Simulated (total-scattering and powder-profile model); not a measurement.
# How small crystallites broaden the lines of B₆As

B₆As, trigonal, space group R3̄m (No. 166), a = 6.137 Å and c = 11.895 Å (computed by DFT). The lines were simulated for Cu Kα₁ radiation with everything equal but the crystallites: large ones, ones of 12 nm and 8 nm, and ones with a microstrain of 0.2 %. The left panel shows the shape that the simulation gives one line, without its neighbours; the right one shows the widths of all lines.

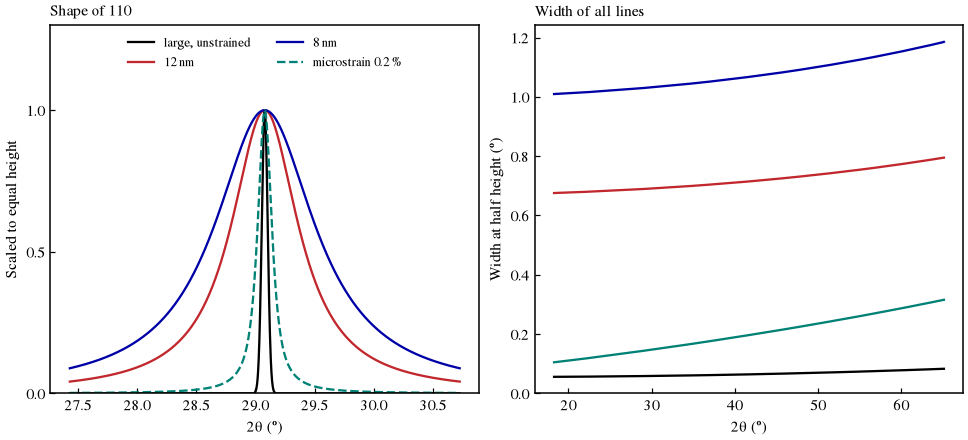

(110) at 29.1° is 0.059° wide for large, unstrained crystallites, which is the instrument's share, and 1.030° for crystallites of 8 nm. Scherrer's formula D = 0.9λ/(β cos θ), with the difference of 0.971° as β, gives 8.4 nm, close to the 8 nm put in. Microstrain, a spread of the lattice constants, broadens lines by 4ε tan θ and so acts most at high angles (0.105° to 0.316° wide over this range at 0.2 %), while the size broadens them by 1/cos θ, nearly evenly at low angles. That difference tells the two apart.
